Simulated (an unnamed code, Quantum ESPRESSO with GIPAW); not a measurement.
# Shieldings and field gradients in CH4N2S

The task is to compute NMR shifts of CH4N2S site by site and to simulate its spectra.

Main program and level: Quantum ESPRESSO with GIPAW 8.0dev (patched build); DFT, PBEsol, plane-wave PAW (pslibrary 1.0.0 recipes), scalar-relativistic, GIPAW; a patched development version of the program.

## Step 1: The structure

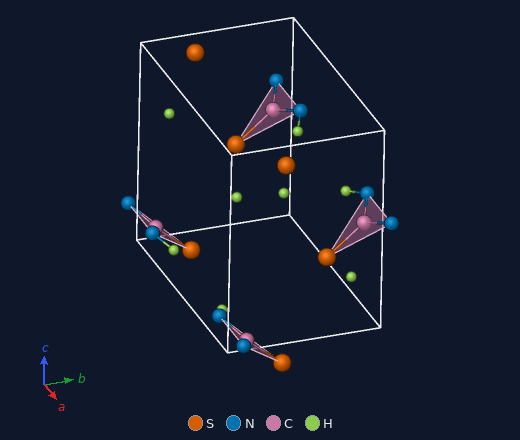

The cell as given, slightly off an axis (sulfur orange, nitrogen blue, carbon pink, hydrogen green). Bonds to atoms that aren't drawn are left out. Some periodic images of atoms are drawn too.

The cell is a computed entry of the Materials Project; it need not be the form that is stable at ambient conditions.

This structure had its atoms relaxed beforehand (DFT, PBEsol, plane-wave PAW, default files (PAW set soft_2), scalar-relativistic, the unnamed code), starting from the database entry, since shieldings follow bond lengths closely.

## Step 2: Ground state

First the ground state. The response equations take the occupied wavefunctions as exact, so conv_thr is set much tighter than for an energy. No empty states are asked for: the response is solved without them. The mesh has a spacing of 0.29 Å⁻¹ at most. The PAW files were made with ld1.x from the pslibrary 1.0.0 recipes, with GIPAW reconstruction switched on.

Input file scf.in:

```
&control
  calculation = 'scf'
  prefix = 'x'
  outdir = './tmp/'
  pseudo_dir = './'
/
&system
  ibrav = 0
  nat = 16
  ntyp = 4
  ecutwfc = 55
  ecutrho = 340
  nbnd = 24
/
&electrons
  conv_thr = 1.0d-10
  mixing_beta = 0.7
  electron_maxstep = 100
/
ATOMIC_SPECIES
  S 32.060 S.pbesol-n-kjpaw_psl.1.0.0-gipaw.UPF
  N 14.007 N.pbesol-n-kjpaw_psl.1.0.0-gipaw.UPF
  C 12.011 C.pbesol-n-kjpaw_psl.1.0.0-gipaw.UPF
  H 1.008 H.pbesol-kjpaw_psl.1.0.0-gipaw.UPF
CELL_PARAMETERS angstrom
  8.52882000 0.00000000 0.00000000
  0.00000000 5.49760600 0.00000000
  0.00000000 0.00000000 7.50470300
ATOMIC_POSITIONS crystal
  S -0.00000000 0.36023393 -0.09684566
  S 0.00000000 0.63976607 0.40315434
  N 0.13337328 1.02232576 0.10745335
  N 0.86662672 1.02232576 0.10745335
  N 0.86662672 -0.02232576 0.60745335
  N 0.13337328 -0.02232576 0.60745335
  C -0.00000000 0.12220322 0.04851332
  C 0.00000000 0.87779678 0.54851332
  H 0.23561950 0.10118902 0.07071035
  H 0.76438050 0.10118902 0.07071035
  H 0.76438050 0.89881098 0.57071035
  H 0.23561950 0.89881098 0.57071035
  H 0.12906967 0.88116334 0.19910197
  H 0.87093033 0.88116334 0.19910197
  H 0.87093033 0.11883666 0.69910197
  H 0.12906967 0.11883666 0.69910197
K_POINTS automatic
  3 4 3 0 0 0
```

The run is started by

```bash
$ mpirun -np 4 pw.x -nk 4 -in scf.in > scf.out
```

The program printed:

```text
[...]
as large as its charge; the limit is 4.5
     Functions over the limit replaced by smooth ones with the moment of the charge, as mend_augmentation asks: 2
     This moves results (see INPUT_PW). Waves and levels in the save fit builds from 8.0dev_s219 on
     using ibrav=0 with symmetry is DISCOURAGED, use correct ibrav instead

     bravais-lattice index     =            0
     lattice parameter (alat)  =      16.1171  a.u.
     unit-cell volume          =    2374.6121 (a.u.)^3
     number of atoms/cell      =           16
     number of atomic types    =            4
     number of electrons       =        48.00
     number of Kohn-Sham states=           24
     kinetic-energy cutoff     =      55.0000  Ry
     charge density cutoff     =     340.0000  Ry
     scf convergence threshold =      1.0E-10
     mixing beta               =       0.7000
     number of iterations used =            8  plain     mixing
     Exchange-correlation= SLA-PW-PSX-PSC
                           (   1   4  10   8   0   0   0)
[...]
S                 6.00    32.06000     S ( 1.00)
     N                 5.00    14.00700     N ( 1.00)
     C                 4.00    12.01100     C ( 1.00)
     H                 1.00     1.00800     H ( 1.00)

      4 Sym. Ops. (no inversion) found ( 2 have fractional translation)
[...]
number of k points=    12
[...]
Dense  grid:   251401 G-vectors     FFT dimensions: (  96,  64,  90)

     Smooth grid:   130919 G-vectors     FFT dimensions: (  80,  50,  72)

     Check: negative core charge=   -0.000004

     Initial potential from superposition of free atoms

     starting charge      47.9997, renormalised to      48.0000
     Starting wfcs are   40 randomized atomic wfcs

     Self-consistent Calculation

     iteration #  1     ecut=    55.00 Ry     beta= 0.70
     Davidson diagonalization with overlap
     ethr =  1.00E-02,  avg # of iterations =  2.0

     negative rho (up, down):  2.804E-06 0.000E+00

     total energy              =    -286.24805769 Ry
     estimated scf accuracy    <       1.70453369 Ry

     iteration #  2     ecut=    55.00 Ry     beta= 0.70
     Davidson diagonalization with overlap
     ethr =  3.55E-03,  avg # of iterations =  3.0

     negative rho (up, down):  1.938E-06 0.000E+00

     total energy              =    -286.72908042 Ry
     estimated scf accuracy    <       0.87217301 Ry

     iteration #  3     ecut=    55.00 Ry     beta= 0.70
     Davidson diagonalization with overlap
     ethr =  1.82E-03,  avg # of iterations =  2.0

     negative rho (up, down):  1.757E-06 0.000E+00

     total energy              =    -286.87032418 Ry
     estimated scf accuracy    <       0.01861889 Ry

[...]
total energy              =    -286.88058694 Ry
[...]
iteration # 11     ecut=    55.00 Ry     beta= 0.70
     Davidson diagonalization with overlap
     ethr =  2.13E-11,  avg # of iterations =  2.3

     negative rho (up, down):  1.372E-06 0.000E+00

     total energy              =    -286.88058694 Ry
     estimated scf accuracy    <          4.7E-10 Ry

     iteration # 12     ecut=    55.00 Ry     beta= 0.70
     Davidson diagonalization with overlap
     ethr =  9.69E-13,  avg # of iterations =  4.6

     negative rho (up, down):  1.372E-06 0.000E+00

     End of self-consistent calculation
     [one-electron energies left out]

!    total energy              =    -286.88058694 Ry
     total all-electron energy =     -2191.973416 Ry
     estimated scf accuracy    <          4.4E-11 Ry

     The total energy is the sum of the following terms:
     one-electron contribution =    -275.86502152 Ry
     hartree contribution      =     149.97580222 Ry
     xc contribution           =     -47.50224497 Ry
     ewald contribution        =      18.52277428 Ry
     one-center paw contrib.   =    -132.01189695 Ry

     convergence has been achieved in  12 iterations
[...]
JOB DONE.
```

Wall time 51 s (4 MPI ranks of Arm Neoverse V1, shared host); peak memory 1.7 GiB.

It converged in 12 cycles to an estimated accuracy of 4e-11 Ry, on 12 irreducible k-points.

## Step 3: Magnetic response

A uniform field breaks periodicity, so gipaw.x applies it as a wave of small q and takes the limit. It solves for the first-order states, builds the induced current and gets the field at each nucleus by Biot–Savart; the PAW spheres add what the smooth waves miss near the nuclei. pawproj makes the reconstruction use the PAW data sets' own projectors.

Input file nmr.in:

```
&inputgipaw
  job = 'nmr'
  prefix = 'x'
  tmp_dir = './tmp/'
  restart_mode = 'from_scratch'
  verbosity = 'low'
  q_gipaw = 0.01
  spline_ps = .true.
  conv_threshold = 1.0d-14
  use_nmr_macroscopic_shape = .false.
  pawproj(1) = .true.
  pawproj(2) = .true.
  pawproj(3) = .true.
  pawproj(4) = .true.
/
```

The run is started by

```bash
$ mpirun -np 4 gipaw.x -in nmr.in > nmr.out
```

The program printed:

```text
[banner, memory and clock lines left out]
[a note of our patched build left out]

     Parallelizing q-star over 1 images

     IMPORTANT: XC functional enforced from input :
     Exchange-correlation= PBESOL
                           (   1   4  10   8   0   0   0)
     Any further DFT definition will be discarded
     Please, verify this is what you really want

     In N.pbesol-n-kjpaw_psl.1.0.0-gipaw.UPF the largest augmentation function (projectors 1 and 4, L = 1) is 9.4 times
     as large as its charge; the limit is 4.5
     Functions over the limit replaced by smooth ones with the moment of the charge, as in the saved run: 2

     Check: negative core charge=   -0.000004

     negative rho (up, down):  1.372E-06 0.000E+00
[...]
projs nearly linearly dependent: l=0  n1,n2= 1, 2  s=  0.99970544
[...]
alpha_pv=     39.1658 eV

     spline_ps is .false., expect some extrapolation errors

     q-space interpolation up to    66.00 Rydberg

     GIPAW job: nmr
     NMR macroscopic correction: no
[...]
Computing the magnetic susceptibility     isolve=0    ethr=  0.1000E-13
     Starting from scratch
     k-point #    1 of    12      pool #  1    cpu time:       1.7
[...]
End of magnetic susceptibility calculation

     f-sum rule (1st term):
           -48.0301          0.0000          0.0000
             0.0000        -48.0083          0.0000
             0.0000          0.0000        -47.9845

     f-sum rule (2nd term):
            -0.6850          0.0000          0.0000
             0.0000         -0.7074          0.0000
             0.0000          0.0000         -0.7306

     f-sum rule (should be   -48.7143):
           -48.7151          0.0000          0.0000
             0.0000        -48.7157          0.0000
             0.0000          0.0000        -48.7151

[... susceptibilities left out ...]
     Contributions to the NMR chemical shifts: -------------------------------

     Macroscopic shape contribution in ppm:                    0.00
             0.0000          0.0000          0.0000
             0.0000          0.0000          0.0000
             0.0000          0.0000          0.0000

     Core contribution in ppm:

     Atom  1  S   pos: (  0.000000  0.232204 -0.085217)  core sigma:         978.84
     Atom  2  S   pos: (  0.000000  0.412388  0.354745)  core sigma:         978.84
     Atom  3  N   pos: (  0.133373  0.658983  0.094551)  core sigma:         235.22
     Atom  4  N   pos: (  0.866627  0.658983  0.094551)  core sigma:         235.22
     Atom  5  N   pos: (  0.866627 -0.014391  0.534512)  core sigma:         235.22
     Atom  6  N   pos: (  0.133373 -0.014391  0.534512)  core sigma:         235.22
     Atom  7  C   pos: (  0.000000  0.078771  0.042688)  core sigma:         199.99
     Atom  8  C   pos: (  0.000000  0.565820  0.482649)  core sigma:         199.99
     Atom  9  H   pos: (  0.235620  0.065226  0.062220)  core sigma:           0.00
     Atom 10  H   pos: (  0.764380  0.065226  0.062220)  core sigma:           0.00
     Atom 11  H   pos: (  0.764380  0.579366  0.502181)  core sigma:           0.00
     Atom 12  H   pos: (  0.235620  0.579366  0.502181)  core sigma:           0.00
     Atom 13  H   pos: (  0.129070  0.567991  0.175194)  core sigma:           0.00
     Atom 14  H   pos: (  0.870930  0.567991  0.175194)  core sigma:           0.00
     Atom 15  H   pos: (  0.870930  0.076601  0.615156)  core sigma:           0.00
     Atom 16  H   pos: (  0.129070  0.076601  0.615156)  core sigma:           0.00

     Bare contribution in ppm:

     Atom  1  S   pos: (  0.000000  0.232204 -0.085217)  bare sigma:          22.68
[...]
Atom  2  S   pos: (  0.000000  0.412388  0.354745)  bare sigma:          22.68
[...]
Atom  3  N   pos: (  0.133373  0.658983  0.094551)  bare sigma:           6.52
[...]
Atom  4  N   pos: (  0.866627  0.658983  0.094551)  bare sigma:           6.52
[...]
Atom  5  N   pos: (  0.866627 -0.014391  0.534512)  bare sigma:           6.52
[...]
Atom  6  N   pos: (  0.133373 -0.014391  0.534512)  bare sigma:           6.52
[...]
Atom  7  C   pos: (  0.000000  0.078771  0.042688)  bare sigma:         -80.72
[...]
Atom  8  C   pos: (  0.000000  0.565820  0.482649)  bare sigma:         -80.72
[...]
Atom  9  H   pos: (  0.235620  0.065226  0.062220)  bare sigma:          21.03
[...]
Atom 10  H   pos: (  0.764380  0.065226  0.062220)  bare sigma:          21.03
[...]
Atom 11  H   pos: (  0.764380  0.579366  0.502181)  bare sigma:          21.03
[...]
Atom 12  H   pos: (  0.235620  0.579366  0.502181)  bare sigma:          21.03
[...]
Atom 13  H   pos: (  0.129070  0.567991  0.175194)  bare sigma:          15.79
[...]
Atom 14  H   pos: (  0.870930  0.567991  0.175194)  bare sigma:          15.79
[...]
Atom 15  H   pos: (  0.870930  0.076601  0.615156)  bare sigma:          15.79
[...]
Atom  3  N   pos: (  0.133373  0.658983  0.094551)  para_oo sigma:          -0.88
[...]
Atom  4  N   pos: (  0.866627  0.658983  0.094551)  para_oo sigma:          -0.88
[...]
Atom  5  N   pos: (  0.866627 -0.014391  0.534512)  para_oo sigma:          -0.88
[...]
Atom  6  N   pos: (  0.133373 -0.014391  0.534512)  para_oo sigma:          -0.88
[...]
Atom  7  C   pos: (  0.000000  0.078771  0.042688)  para_oo sigma:          -0.94
[...]
Atom  8  C   pos: (  0.000000  0.565820  0.482649)  para_oo sigma:          -0.94
[...]
Atom  9  H   pos: (  0.235620  0.065226  0.062220)  para_oo sigma:           0.00
[...]
Atom 10  H   pos: (  0.764380  0.065226  0.062220)  para_oo sigma:           0.00
[...]
Atom 11  H   pos: (  0.764380  0.579366  0.502181)  para_oo sigma:           0.00
[...]
Atom 12  H   pos: (  0.235620  0.579366  0.502181)  para_oo sigma:           0.00
[...]
Atom 13  H   pos: (  0.129070  0.567991  0.175194)  para_oo sigma:           0.00
[...]
Atom 14  H   pos: (  0.870930  0.567991  0.175194)  para_oo sigma:           0.00
[...]
Atom 15  H   pos: (  0.870930  0.076601  0.615156)  para_oo sigma:           0.00
[...]
Atom 16  H   pos: (  0.129070  0.076601  0.615156)  para_oo sigma:           0.00
[...]
Paramagnetic US L_R Q_R contribution in ppm:

     Atom  1  S   pos: (  0.000000  0.232204 -0.085217)  para_lq sigma:         113.89
[...]
Atom  2  S   pos: (  0.000000  0.412388  0.354745)  para_lq sigma:         113.89
[...]
Atom  3  N   pos: (  0.133373  0.658983  0.094551)  para_lq sigma:         -50.65
[...]
Atom  4  N   pos: (  0.866627  0.658983  0.094551)  para_lq sigma:         -50.65
[...]
Atom  5  N   pos: (  0.866627 -0.014391  0.534512)  para_lq sigma:         -50.65
[...]
Atom  6  N   pos: (  0.133373 -0.014391  0.534512)  para_lq sigma:         -50.65
[...]
Atom  7  C   pos: (  0.000000  0.078771  0.042688)  para_lq sigma:         -24.89
[...]
Atom  8  C   pos: (  0.000000  0.565820  0.482649)  para_lq sigma:         -24.89
[...]
Atom  9  H   pos: (  0.235620  0.065226  0.062220)  para_lq sigma:           0.00
[...]
Atom 10  H   pos: (  0.764380  0.065226  0.062220)  para_lq sigma:           0.00
[...]
Atom 11  H   pos: (  0.764380  0.579366  0.502181)  para_lq sigma:           0.00
[...]
Atom 12  H   pos: (  0.235620  0.579366  0.502181)  para_lq sigma:           0.00
[...]
Atom 13  H   pos: (  0.129070  0.567991  0.175194)  para_lq sigma:           0.00
[...]
Atom 14  H   pos: (  0.870930  0.567991  0.175194)  para_lq sigma:           0.00
[...]
Atom 15  H   pos: (  0.870930  0.076601  0.615156)  para_lq sigma:           0.00
[...]
Atom 16  H   pos: (  0.129070  0.076601  0.615156)  para_lq sigma:           0.00
[...]
Total NMR chemical shifts in ppm: ---------------------------------------
     (adopting the Simpson convention for anisotropy and asymmetry)-----------

     Atom  1  S   pos: (  0.000000  0.232204 -0.085217)  Total sigma:         406.65
           288.2478          0.0000         -0.0000
             0.0000        450.7064        -77.9836
             0.0000        -48.7347        481.0061

     S       1    anisotropy:    186.52    eta:    0.9044
[...]
Atom  2  S   pos: (  0.000000  0.412388  0.354745)  Total sigma:         406.65
[... its tensor is left out ...]
     Atom  3  N   pos: (  0.133373  0.658983  0.094551)  Total sigma:         116.36
           104.8696        -61.0675         46.4512
           -68.9905        116.4484         16.2934
            48.4082         16.8617        127.7629

     N       3    anisotropy:   -138.18    eta:    0.4950
[...]
Atom  4  N   pos: (  0.866627  0.658983  0.094551)  Total sigma:         116.36
[... its tensor is left out ...]
     Atom  5  N   pos: (  0.866627 -0.014391  0.534512)  Total sigma:         116.36
[... its tensor is left out ...]
     Atom  6  N   pos: (  0.133373 -0.014391  0.534512)  Total sigma:         116.36
[... its tensor is left out ...]
     Atom  7  C   pos: (  0.000000  0.078771  0.042688)  Total sigma:          -8.74
          -108.9834         -0.0000         -0.0000
             0.0000         27.6758         68.0587
             0.0000         66.2302         55.0934

     C       7    anisotropy:    177.98    eta:    0.6897
[...]
Atom  8  C   pos: (  0.000000  0.565820  0.482649)  Total sigma:          -8.74
[... its tensor is left out ...]
     Atom  9  H   pos: (  0.235620  0.065226  0.062220)  Total sigma:          22.10
            26.7500          1.0881          0.1989
             0.6672         19.5443         -0.1032
            -0.5080          0.3417         20.0142

     H       9    anisotropy:      7.13    eta:    0.1334
[...]
Atom 10  H   pos: (  0.764380  0.065226  0.062220)  Total sigma:          22.10
[... its tensor is left out ...]
     Atom 11  H   pos: (  0.764380  0.579366  0.502181)  Total sigma:          22.10
[... its tensor is left out ...]
     Atom 12  H   pos: (  0.235620  0.579366  0.502181)  Total sigma:          22.10
[... its tensor is left out ...]
     Atom 13  H   pos: (  0.129070  0.567991  0.175194)  Total sigma:          16.78
            11.8980         -1.9555          0.3880
             0.4910         18.2943        -11.7620
            -1.4132        -10.9608         20.1498

     H      13    anisotropy:     20.76    eta:    0.3210
[...]
Atom 14  H   pos: (  0.870930  0.567991  0.175194)  Total sigma:          16.78
[... its tensor is left out ...]
     Atom 15  H   pos: (  0.870930  0.076601  0.615156)  Total sigma:          16.78
[... its tensor is left out ...]
     Atom 16  H   pos: (  0.129070  0.076601  0.615156)  Total sigma:          16.78
[... its tensor is left out ...]
```

Wall time 12 min (4 MPI ranks); peak memory 1 GiB; 49 min of CPU time.

The f-sum rule is met to 0.0014 of 48.7 (0.003 %). Converged shieldings require that this miss be small, but a small miss does not prove them. This build smooths some augmentation functions of the files as it reads them, which, it says, moves results; by how much was not measured here.

From the symmetric part of each tensor, with principal values σ11 ≤ σ22 ≤ σ33: σ_iso is their mean, the span is σ33 − σ11 and the skew 3(σ_iso − σ22)/span. (gipaw.x prints an anisotropy in another convention.)

| site | atom no. | atoms in cell | σ_iso (ppm) | span (ppm) | skew |
| --- | --- | --- | --- | --- | --- |
| S | 1 | 2 | 406.7 | 242.8 | 0.07 |
| N | 3 | 4 | 116.4 | 161.0 | -0.43 |
| C | 7 | 2 | -8.7 | 218.9 | 0.25 |
| H(1) | 9 | 4 | 22.10 | 7.45 | 0.83 |
| H(2) | 13 | 4 | 16.78 | 22.98 | 0.61 |

The macroscopic shape term is switched off. For a spherical sample the valence susceptibility of this run would add about 4 ppm to every site, a rough estimate, since the susceptibility converges slowly and lacks part of the PAW terms. Differences within the crystal don't depend on it, but shieldings of different compounds can't be compared to better than a few ppm without it.

In this run the largest span is that of S (site symmetry m), with principal values 288.2, 400.7 and 531.0 ppm.

How the isotropic values are made up (ppm). The core part is that of the free atom's core; bare is the current of the smooth valence states; the last two are what the PAW spheres add to the diamagnetic and the paramagnetic current:

| site | core | bare | reconstruction, dia | reconstruction, para |
| --- | --- | --- | --- | --- |
| S | 978.8 | 22.7 | -5.4 | -589.4 |
| N | 235.2 | 6.5 | 7.5 | -132.9 |
| C | 200.0 | -80.7 | 4.5 | -132.5 |
| H(1) | 0.0 | 21.0 | 1.1 | 0.0 |
| H(2) | 0.0 | 15.8 | 1.0 | 0.0 |

(Part 1 of 2 ends here.)

[Banner, clock, file and message-heading lines were taken out of the pw.x and gipaw.x logs.]

[Logs are printed without paths, hosts, clocks, repeated set-up lines and the standing remarks that a program may print on its own settings, such as how far it seeks lower states.]

[Hosts, paths, dates, database ids (printed as entryN), source tags and the programs' standing remarks are cut or masked in the printed files.]

[Where no reference line passes its bar on scatter, no shift is given, so a measured shift of this compound may stand uncompared.]
